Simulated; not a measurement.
# How the atoms sit in Ti

Titanium (Ti) (space group Im3̄m, No. 229), with a = 3.209 Å. The picture shows the structure after relaxing cell and atoms with PBEsol.

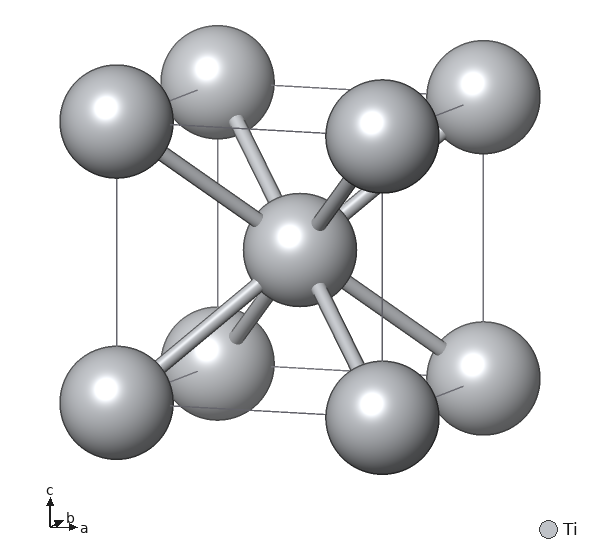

The picture shows more atoms than one cell owns: a corner is shared by eight cells, an edge by four and a face by two. That gives:

```
element        place  drawn  share of each  atoms
     Ti  at a corner      8            1/8      1
     Ti       inside      1              1      1
```

So the cell holds 2 Ti.

Its volume is 33.05 Å³ and the atoms in it weigh 95.73 u, so the density is 95.73 × 1.6605 / 33.05 = 4.81 g/cm³.
